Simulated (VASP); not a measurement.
# Converging a slab model of the (1 1 0) face of Rb (space group 229), part 3 of 4

Wanted: the error that each setting leaves in the work function or ionisation potential of the (1 1 0) face of Rb (space group 229).

VASP 6.6.1, plane waves and PAW; the level of theory is named at each step.

So far. Step 5 (Another mesh, mesh points along a 12, k-mesh 12×12×1): Against the base run its depth below the vacuum changes by +0.03 eV and the energy by +1.6 meV an atom. Step 9 (Another vacuum, vacuum width 24): Against the base run its depth below the vacuum changes by +0.01 eV and the energy by -0.0 meV an atom.

## (11) A lower cutoff, ENCUT 210

Level of this step: PBEsol; plane waves and PAW (Rb_pv) (VASP).

A lower cutoff is cheaper, and the test is whether a potential difference survives it better than the total energy.

Input file INCAR:

```
SYSTEM = Rb
PREC = Normal
ENCUT = 210
EDIFF = 1E-06
NELM = 120
ISMEAR = 0
SIGMA = 0.05
LREAL = .FALSE.
ALGO = Normal
GGA = PS
NBANDS = 20
LORBIT = 11
LWAVE = .FALSE.
LCHARG = .FALSE.
KPAR = 4
IDIPOL = 3
LDIPOL = .TRUE.
DIPOL = 0.5 0.5 0.5
LVHAR = .TRUE.
LVACPOTAV = .TRUE.
```

Input file POSCAR:

```
Rb
1.0
    4.8540723882      0.0000000000      0.0000000000
   -6.4720965176      4.5764633361      0.0000000000
    0.0000000000      0.0000000000     27.8900005257
Rb
4
Direct
    0.0000000000      0.0000000000      0.7131588440
    0.0000000000      0.5000000000      0.5710529480
    0.0000000000      0.0000000000      0.4289470520
    0.0000000000      0.5000000000      0.2868411560
```

Input file KPOINTS:

```
Automatic mesh
0
Gamma
9 9 1
0 0 0
```

The projector-augmented-wave data sets are Rb_pv (PBE family, release 64).

Run with:

```bash
mpirun -np 4 vasp_std
```

The program printed:

```text
[... set-up lines as in an earlier step ...]
 entering main loop
       N       E                     dE             d eps       ncg     rms          rms(c)
DAV:   1     0.292315440204E+02    0.29232E+02   -0.74930E+03  1488   0.472E+02
DAV:   2    -0.296727814045E+01   -0.32199E+02   -0.30744E+02  1120   0.928E+01
DAV:   3    -0.386088657361E+01   -0.89361E+00   -0.88263E+00  1276   0.127E+01
DAV:   4    -0.389249113658E+01   -0.31605E-01   -0.31550E-01  1324   0.167E+00
[...]
DAV:  18    -0.376449843883E+01   -0.11203E-04   -0.21896E-06   864   0.229E-03    0.352E-04
DAV:  19    -0.376449944954E+01   -0.10107E-05   -0.13283E-07   764   0.754E-04    0.202E-04
DAV:  20    -0.376449986999E+01   -0.42045E-06   -0.73301E-08   664   0.501E-04
 [... a notice as in an earlier step ...]

   1 F= -.37644999E+01 E0= -.37629131E+01  d E =-.317351E-02
```

It took 19 s on 4 MPI ranks of AMD EPYC 7R43, shared host; peak memory 0.89 GiB.

From OUTCAR (step 11):

```text
  Total       -0.2465543     -0.3339161     -0.1386357     -0.1235483      0.0000000      0.0000000
  in kB       -0.6375853     -0.8635017     -0.3585097     -0.3194940      0.0000000      0.0000000
  external PRESSURE =      -0.6198656 kB  Pullay stress =       0.0000000 kB

 POSITION                                       TOTAL-FORCE (eV/Angst)
 -----------------------------------------------------------------------------------
      0.00000      0.00000     19.89000         0.000000      0.000000     -0.013706
     -3.23605      2.28823     15.92667         0.000000      0.000000      0.006602
      0.00000      0.00000     11.96333         0.000000      0.000000     -0.006602
     -3.23605      2.28823      8.00000         0.000000      0.000000      0.013706
 -----------------------------------------------------------------------------------
    total drift:                               -0.000000      0.000000      0.000000

  FREE ENERGIE OF THE ION-ELECTRON SYSTEM (eV)
  ---------------------------------------------------
  free  energy   TOTEN  =        -3.7644998700 eV

  energy  without entropy=       -3.7613263559  energy(sigma->0) =       -3.76291311

[... 1 part as in an earlier step ...]

[... 2 further parts left out ...]
[key lines of the parts left out:]
E-fermi :  -1.5588
```

This step gave:

```yaml
electronic_cycles: 20
free_energy_toten: -3.764 eV
energy_at_zero_smearing: -3.763 eV
fermi_energy: -1.559 eV
vacuum_levels: 0.712, 0.712 eV
work_functions_of_the_upper_and_lower_face: 2.271, 2.271 eV
highest_filled_level_below_the_vacuum: 2.271 eV
```

Against the base run its depth below the vacuum changes by +0.00 eV and the energy by +0.6 meV an atom.

## (12) A lower cutoff, ENCUT 280

Edit INCAR of step 11 so:

```diff
@@ -2,3 +2,3 @@
 PREC = Normal
-ENCUT = 210
+ENCUT = 280
 EDIFF = 1E-06
```

POSCAR is that of step 11.

KPOINTS is that of step 11.

Run with:

```bash
mpirun -np 4 vasp_std
```

The program printed:

```text
[... set-up lines as in an earlier step ...]
 entering main loop
       N       E                     dE             d eps       ncg     rms          rms(c)
DAV:   1     0.336065876081E+02    0.33607E+02   -0.82706E+03  1480   0.588E+02
DAV:   2    -0.299403188790E+01   -0.36601E+02   -0.35447E+02  1100   0.106E+02
DAV:   3    -0.386436564761E+01   -0.87033E+00   -0.85015E+00  1272   0.137E+01
DAV:   4    -0.389440135800E+01   -0.30036E-01   -0.29993E-01  1304   0.176E+00
[...]
DAV:  18    -0.376656075674E+01   -0.12694E-04   -0.25216E-06   856   0.226E-03    0.374E-04
DAV:  19    -0.376656184616E+01   -0.10894E-05   -0.13254E-07   764   0.761E-04    0.211E-04
DAV:  20    -0.376656235793E+01   -0.51178E-06   -0.87458E-08   648   0.533E-04
 [... a notice as in an earlier step ...]

   1 F= -.37665624E+01 E0= -.37649756E+01  d E =-.317354E-02
```

It took 31 s on 4 MPI ranks; peak memory 1.1 GiB.

From OUTCAR (step 12):

```text
  Total       -0.2521179     -0.3386774     -0.1438059     -0.1224137      0.0000000      0.0000000
  in kB       -0.6519727     -0.8758143     -0.3718796     -0.3165597      0.0000000      0.0000000
  external PRESSURE =      -0.6332222 kB  Pullay stress =       0.0000000 kB

 POSITION                                       TOTAL-FORCE (eV/Angst)
 -----------------------------------------------------------------------------------
      0.00000      0.00000     19.89000         0.000000      0.000000     -0.013805
     -3.23605      2.28823     15.92667         0.000000      0.000000      0.006215
      0.00000      0.00000     11.96333         0.000000      0.000000     -0.006215
     -3.23605      2.28823      8.00000         0.000000      0.000000      0.013805
 -----------------------------------------------------------------------------------
    total drift:                               -0.000000      0.000000     -0.000000

  FREE ENERGIE OF THE ION-ELECTRON SYSTEM (eV)
  ---------------------------------------------------
  free  energy   TOTEN  =        -3.7665623579 eV

  energy  without entropy=       -3.7633888218  energy(sigma->0) =       -3.76497559

[... 1 part as in an earlier step ...]

[... 2 further parts left out ...]
[key lines of the parts left out:]
E-fermi :  -1.5590
```

This step gave:

* free energy (TOTEN): -3.767 eV
* energy at zero smearing: -3.765 eV
* vacuum levels: 0.711, 0.711 eV
* work functions of the upper and lower face: 2.27, 2.27 eV
* highest filled level below the vacuum: 2.27 eV

Against the base run its depth below the vacuum changes by -0.00 eV and the energy by +0.0 meV an atom.

## (13) Another smearing width, SIGMA 0.02

The width trades sharpness at the Fermi level against the mesh needed.

Edit INCAR of step 12 so:

```diff
@@ -2,3 +2,3 @@
 PREC = Normal
-ENCUT = 280
+ENCUT = 350
 EDIFF = 1E-06
@@ -6,3 +6,3 @@
 ISMEAR = 0
-SIGMA = 0.05
+SIGMA = 0.02
 LREAL = .FALSE.
```

POSCAR is that of step 12.

KPOINTS is that of step 12.

Run with:

```bash
mpirun -np 4 vasp_std
```

The program printed:

```text
[... set-up lines as in an earlier step ...]
 entering main loop
       N       E                     dE             d eps       ncg     rms          rms(c)
DAV:   1     0.415679394866E+02    0.41568E+02   -0.88889E+03  1424   0.695E+02
DAV:   2    -0.277651953515E+01   -0.44344E+02   -0.43007E+02  1112   0.120E+02
DAV:   3    -0.385375668365E+01   -0.10772E+01   -0.10587E+01  1280   0.150E+01
DAV:   4    -0.389204505628E+01   -0.38288E-01   -0.38176E-01  1300   0.197E+00
[...]
DAV:  18    -0.376529821464E+01   -0.10625E-04   -0.16981E-06   856   0.290E-03    0.440E-04
DAV:  19    -0.376529930604E+01   -0.10914E-05   -0.16888E-07   804   0.938E-04    0.177E-04
DAV:  20    -0.376529972521E+01   -0.41916E-06   -0.79452E-08   652   0.733E-04
 [... a notice as in an earlier step ...]

   1 F= -.37652997E+01 E0= -.37649980E+01  d E =-.603388E-03
```

Run time: 42 s. Hardware: 4 MPI ranks; peak memory 1.5 GiB; 2.7 min of CPU time.

From OUTCAR (step 13):

```text
  Total       -0.2554226     -0.3512966     -0.1219549     -0.1355864      0.0000000      0.0000000
  in kB       -0.6605187     -0.9084475     -0.3153733     -0.3506242      0.0000000      0.0000000
  external PRESSURE =      -0.6281132 kB  Pullay stress =       0.0000000 kB

 POSITION                                       TOTAL-FORCE (eV/Angst)
 -----------------------------------------------------------------------------------
      0.00000      0.00000     19.89000         0.000000      0.000000     -0.013066
     -3.23605      2.28823     15.92667         0.000000      0.000000      0.008902
      0.00000      0.00000     11.96333         0.000000      0.000000     -0.008902
     -3.23605      2.28823      8.00000         0.000000      0.000000      0.013066
 -----------------------------------------------------------------------------------
    total drift:                               -0.000000      0.000000      0.000000

  FREE ENERGIE OF THE ION-ELECTRON SYSTEM (eV)
  ---------------------------------------------------
  free  energy   TOTEN  =        -3.7652997252 eV

  energy  without entropy=       -3.7646963372  energy(sigma->0) =       -3.76499803

[... 2 parts as in an earlier step ...]

[... 1 further part left out ...]
[key lines of the parts left out:]
E-fermi :  -1.5616
```

This step gave:

```yaml
free_energy_toten: -3.765 eV
fermi_energy: -1.562 eV
vacuum_levels: 0.713, 0.713 eV
work_functions_of_the_upper_and_lower_face: 2.275, 2.275 eV
highest_filled_level_below_the_vacuum: 2.275 eV
```

Against the base run its depth below the vacuum changes by +0.00 eV and the energy by +0.0 meV an atom.

## (14) Another smearing width, SIGMA 0.4

Edit INCAR of step 13 so:

```diff
@@ -6,3 +6,3 @@
 ISMEAR = 0
-SIGMA = 0.02
+SIGMA = 0.4
 LREAL = .FALSE.
```

POSCAR is that of step 13.

KPOINTS is that of step 13.

Run with:

```bash
mpirun -np 4 vasp_std
```

The program printed:

```text
[... set-up lines as in an earlier step ...]
 entering main loop
       N       E                     dE             d eps       ncg     rms          rms(c)
DAV:   1     0.414950809084E+02    0.41495E+02   -0.88889E+03  1424   0.695E+02
DAV:   2    -0.290938595423E+01   -0.44404E+02   -0.42973E+02  1112   0.120E+02
DAV:   3    -0.399888296236E+01   -0.10895E+01   -0.10683E+01  1280   0.151E+01
DAV:   4    -0.403794190369E+01   -0.39059E-01   -0.38943E-01  1300   0.198E+00
[...]
DAV:  18    -0.390910472386E+01   -0.65085E-05   -0.97228E-07   836   0.194E-03    0.271E-04
DAV:  19    -0.390910602761E+01   -0.13037E-05   -0.20758E-07   844   0.762E-04    0.259E-04
DAV:  20    -0.390910633082E+01   -0.30322E-06   -0.58561E-08   684   0.448E-04
 [... a notice as in an earlier step ...]

   1 F= -.39091063E+01 E0= -.37629533E+01  d E =-.292306E+00
```

The job ended after 44 s (4 MPI ranks; peak memory 1.5 GiB; 2.8 min of CPU time).

From OUTCAR (step 14):

```text
  Total       -0.1793004     -0.2439624     -0.1236658     -0.0914458      0.0000000      0.0000000
  in kB       -0.4636680     -0.6308827     -0.3197977     -0.2364774      0.0000000      0.0000000
  external PRESSURE =      -0.4714495 kB  Pullay stress =       0.0000000 kB

 POSITION                                       TOTAL-FORCE (eV/Angst)
 -----------------------------------------------------------------------------------
      0.00000      0.00000     19.89000         0.000000      0.000000     -0.012981
     -3.23605      2.28823     15.92667         0.000000      0.000000      0.008143
      0.00000      0.00000     11.96333         0.000000      0.000000     -0.008143
     -3.23605      2.28823      8.00000         0.000000      0.000000      0.012981
 -----------------------------------------------------------------------------------
    total drift:                               -0.000000      0.000000      0.000000

  FREE ENERGIE OF THE ION-ELECTRON SYSTEM (eV)
  ---------------------------------------------------
  free  energy   TOTEN  =        -3.9091063308 eV

  energy  without entropy=       -3.6168002055  energy(sigma->0) =       -3.76295327

[... 2 parts as in an earlier step ...]

[... 1 further part left out ...]
[key lines of the parts left out:]
E-fermi :  -1.5803
```

This step gave:

* free energy (TOTEN): -3.909 eV
* energy at zero smearing: -3.763 eV
* Fermi energy: -1.580 eV
* vacuum levels: 0.727, 0.727 eV
* work functions of the upper and lower face: 2.307, 2.307 eV
* highest filled level below the vacuum: 2.307 eV

Against the base run its depth below the vacuum changes by +0.04 eV and the energy by +0.5 meV an atom.

## (15) The ladder

Times are for 4 MPI ranks of AMD EPYC 7R43, shared host. The runs compared:

| no. | run | electronic cycles | cutoff used less the lowest (eV) | free energy (TOTEN) (eV) | pressure (GPa) | highest filled level below the vacuum (eV) | time | memory (GiB) |
| --- | --- | --- | --- | --- | --- | --- | --- | --- |
| 1 | base run | 19 | 140 | -3.767 | -0.06224 | 2.270 | 42 s | 1.5 |
| 2 | series over the cutoff | 20 | 0 | -3.764 | -0.06199 | 2.271 | 19 s | 0.89 |
| 3 | series over the cutoff | 20 | 70 | -3.767 | -0.06332 | 2.27 | 31 s | 1.1 |
| 4 | series over the smearing | 20 | 140 | -3.765 | -0.06281 | 2.275 | 42 s | 1.5 |
| 5 | series over the smearing | 20 | 140 | -3.909 | -0.04714 | 2.307 | 44 s | 1.5 |

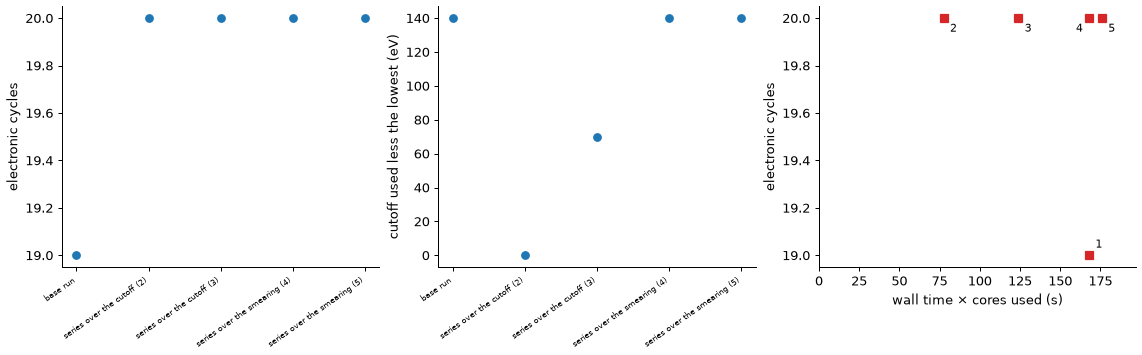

The series as plots; the last panel sets the first result against cost, with the runs numbered as in the table.

## (16) Another level, functional LDA, disp none

This step: LDA; plane waves and PAW (Rb_pv) (VASP 6.6.1).

Beside the numerical settings stands the choice of exchange and correlation.

Edit INCAR of step 14 so:

```diff
@@ -6,6 +6,6 @@
 ISMEAR = 0
-SIGMA = 0.4
+SIGMA = 0.05
 LREAL = .FALSE.
 ALGO = Normal
-GGA = PS
+GGA = CA
 NBANDS = 20
```

POSCAR is that of step 14.

KPOINTS is that of step 14.

Run with:

```bash
mpirun -np 4 vasp_std
```

The program printed:

```text
[banner, memory and clock lines left out]
running    4 mpi-ranks, on    1 nodes
 distrk:  each k-point on    1 cores,    4 groups
 distr:  one band on    1 cores,    1 groups

 POSCAR found type information on POSCAR Rb
 POSCAR found :  1 types and       4 ions
 [... a notice as in an earlier step ...]

 LDA part: xc-table for (Slater(with rela. corr.)+CA(PZ))
 , standard interpolation
 POSCAR, INCAR and KPOINTS ok, starting setup
 FFT: planning ... GRIDC
 FFT: planning ... GRID_SOFT
 FFT: planning ... GRID
 WAVECAR not read
 entering main loop
       N       E                     dE             d eps       ncg     rms          rms(c)
DAV:   1     0.415625838749E+02    0.41563E+02   -0.88806E+03  1424   0.695E+02
DAV:   2    -0.301002643686E+01   -0.44573E+02   -0.43262E+02  1112   0.120E+02
DAV:   3    -0.408126860439E+01   -0.10712E+01   -0.10544E+01  1284   0.149E+01
DAV:   4    -0.412059018901E+01   -0.39322E-01   -0.39210E-01  1300   0.198E+00
DAV:   5    -0.412235970443E+01   -0.17695E-02   -0.17688E-02  1356   0.313E-01    0.314E+00
DAV:   6    -0.400224290279E+01    0.12012E+00   -0.41364E-01  1216   0.239E+00    0.176E+00
DAV:   7    -0.398227123882E+01    0.19972E-01   -0.45295E-02  1168   0.846E-01    0.771E-01
DAV:   8    -0.397508285789E+01    0.71884E-02   -0.93457E-03  1220   0.363E-01    0.129E-01
DAV:   9    -0.397474261551E+01    0.34024E-03   -0.25825E-03  1280   0.171E-01    0.583E-02
DAV:  10    -0.397452199203E+01    0.22062E-03   -0.52576E-04  1252   0.735E-02    0.291E-02
DAV:  11    -0.397464623463E+01   -0.12424E-03   -0.26980E-04  1228   0.424E-02    0.152E-02
DAV:  12    -0.397474422621E+01   -0.97992E-04   -0.16931E-04  1132   0.310E-02    0.109E-02
DAV:  13    -0.397486063141E+01   -0.11641E-03   -0.11236E-04  1112   0.207E-02    0.650E-03
DAV:  14    -0.397491335344E+01   -0.52722E-04   -0.31197E-05  1120   0.125E-02    0.344E-03
DAV:  15    -0.397495362350E+01   -0.40270E-04   -0.11066E-05   924   0.526E-03    0.238E-03
DAV:  16    -0.397503637019E+01   -0.82747E-04   -0.13679E-05   852   0.497E-03    0.121E-03
DAV:  17    -0.397505818449E+01   -0.21814E-04   -0.17858E-06   920   0.235E-03    0.940E-04
DAV:  18    -0.397507887314E+01   -0.20689E-04   -0.26497E-06   848   0.168E-03    0.312E-04
DAV:  19    -0.397508189275E+01   -0.30196E-05   -0.39034E-07   852   0.719E-04    0.162E-04
DAV:  20    -0.397508243636E+01   -0.54361E-06   -0.78621E-08   656   0.399E-04
 [... a notice as in an earlier step ...]

   1 F= -.39750824E+01 E0= -.39736195E+01  d E =-.292587E-02
```

Run time: 37 s. Hardware: 4 MPI ranks; peak memory 1.3 GiB.

Parts of OUTCAR (step 16):

```text
   NELECT =      28.0000    total number of electrons

 E-fermi :  -1.7060

 k-point     1 :       0.0000    0.0000    0.0000
  band No.  band energies     occupation
    ...
     12     -14.5766      2.00000
     13      -3.6139      2.00000
     14      -3.2597      2.00000
     15      -2.6895      2.00000
     16      -2.0006      2.00000
     17      -0.9252      0.00000
     18      -0.5613      0.00000
     19       0.0147      0.00000
     20       0.7847      0.00000

  Total       -0.9122600     -0.9904651     -0.6293672     -0.1105988      0.0000000      0.0000000
  in kB       -2.3590896     -2.5613268     -1.6275335     -0.2860066      0.0000000      0.0000000
  external PRESSURE =      -2.1826500 kB  Pullay stress =       0.0000000 kB

 POSITION                                       TOTAL-FORCE (eV/Angst)
 -----------------------------------------------------------------------------------
      0.00000      0.00000     19.89000         0.000000      0.000000     -0.053865
     -3.23605      2.28823     15.92667         0.000000      0.000000      0.004244
      0.00000      0.00000     11.96333         0.000000      0.000000     -0.004244
     -3.23605      2.28823      8.00000         0.000000      0.000000      0.053865
 -----------------------------------------------------------------------------------
    total drift:                               -0.000000      0.000000      0.000000

  FREE ENERGIE OF THE ION-ELECTRON SYSTEM (eV)
  ---------------------------------------------------
  free  energy   TOTEN  =        -3.9750824364 eV

  energy  without entropy=       -3.9721565663  energy(sigma->0) =       -3.97361950

 vacuum level on the upper side and lower side of the slab         0.697         0.697

[... 10 parts as in an earlier step ...]

[... 8 further parts left out ...]
```

The PAW data sets were made with PBE, though LDA sets exist; this is a small mismatch.

Numbers from this step:

| Item | Value |
| --- | --- |
| free energy (TOTEN) | -3.975 eV |
| energy at zero smearing | -3.974 eV |
| Fermi energy | -1.706 eV |
| vacuum levels | 0.697, 0.697 eV |
| work functions of the upper and lower face | 2.403, 2.403 eV |
| highest filled level below the vacuum | 2.403 eV |

Force by atom:

| atom | x (eV/Å) | y (eV/Å) | z (eV/Å) | size |
| --- | --- | --- | --- | --- |
| Rb1 | 0.0000 | 0.0000 | -0.0539 | 0.0539 |
| Rb2 | 0.0000 | 0.0000 | 0.0042 | 0.0042 |
| Rb3 | 0.0000 | 0.0000 | -0.0042 | 0.0042 |
| Rb4 | 0.0000 | 0.0000 | 0.0539 | 0.0539 |

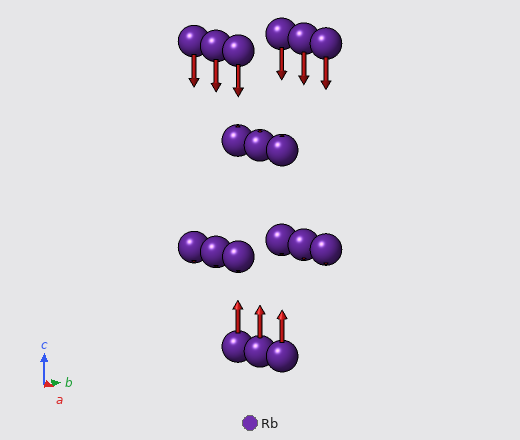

Force as arrows, the longest 0.0539 eV/Å. 2×1×1 cells are drawn. Some periodic images of atoms are drawn too.

Against the base run its depth below the vacuum changes by +0.13 eV.

## (17) Another level, functional PBE, disp none

This step: PBE; plane waves and PAW (Rb_pv) (VASP 6.6.1).

Edit INCAR of step 16 so:

```diff
@@ -9,3 +9,3 @@
 ALGO = Normal
-GGA = CA
+GGA = PE
 NBANDS = 20
```

POSCAR is that of step 16.

KPOINTS is that of step 16.

Run with:

```bash
mpirun -np 4 vasp_std
```

The program printed:

```text
[banner, memory and clock lines left out]
running    4 mpi-ranks, on    1 nodes
[...]
LDA part: xc-table for (Slater+PW92), standard interpolation
 POSCAR, INCAR and KPOINTS ok, starting setup
[...]
entering main loop
       N       E                     dE             d eps       ncg     rms          rms(c)
DAV:   1     0.418232491783E+02    0.41823E+02   -0.88933E+03  1424   0.695E+02
DAV:   2    -0.243902467348E+01   -0.44262E+02   -0.42920E+02  1112   0.120E+02
DAV:   3    -0.351610795562E+01   -0.10771E+01   -0.10595E+01  1264   0.150E+01
DAV:   4    -0.355622593724E+01   -0.40118E-01   -0.40016E-01  1308   0.201E+00
[...]
DAV:  17    -0.344545905540E+01   -0.12763E-04   -0.19792E-06   904   0.350E-03    0.831E-04
DAV:  18    -0.344546696507E+01   -0.79097E-05   -0.10070E-06   840   0.193E-03    0.270E-04
DAV:  19    -0.344546795131E+01   -0.98624E-06   -0.98227E-08   744   0.557E-04
 [... a notice as in an earlier step ...]

   1 F= -.34454680E+01 E0= -.34438698E+01  d E =-.319631E-02
```

Elapsed: 41 s, on 4 MPI ranks; peak memory 1.5 GiB; 2.7 min of CPU time.

From OUTCAR (step 17):

```text
  Total        0.0836646     -0.0051287      0.1239694     -0.1255726      0.0000000      0.0000000
  in kB        0.2163552     -0.0132628      0.3205829     -0.3247288      0.0000000      0.0000000
  external PRESSURE =       0.1745584 kB  Pullay stress =       0.0000000 kB

 POSITION                                       TOTAL-FORCE (eV/Angst)
 -----------------------------------------------------------------------------------
      0.00000      0.00000     19.89000         0.000000      0.000000      0.008488
     -3.23605      2.28823     15.92667         0.000000      0.000000      0.005878
      0.00000      0.00000     11.96333         0.000000      0.000000     -0.005878
     -3.23605      2.28823      8.00000         0.000000      0.000000     -0.008488
 -----------------------------------------------------------------------------------
    total drift:                               -0.000000      0.000000      0.000000

  FREE ENERGIE OF THE ION-ELECTRON SYSTEM (eV)
  ---------------------------------------------------
  free  energy   TOTEN  =        -3.4454679513 eV

  energy  without entropy=       -3.4422716422  energy(sigma->0) =       -3.44386980

[... 2 parts as in an earlier step ...]

[... 1 further part left out ...]
[key lines of the parts left out:]
E-fermi :  -1.5134
```

Against the base run its depth below the vacuum changes by -0.02 eV.

[end of part 3 of 4]

[Lines on the potential files, build, host, timing and source positions are cut from VASP's logs without a mark.]

[Logs are printed without paths, hosts, clocks, repeated set-up lines and the standing remarks that a program may print on its own settings, such as how far it seeks lower states.]

[Hosts, paths, dates, database ids (printed as entryN), source tags and the programs' standing remarks are cut or masked in the printed files.]

[Runs that stopped without an error message from VASP are left out.]

[In band tables of VASP the shares of atoms and orbitals are scaled to a sum of 1 inside the atoms' spheres.]
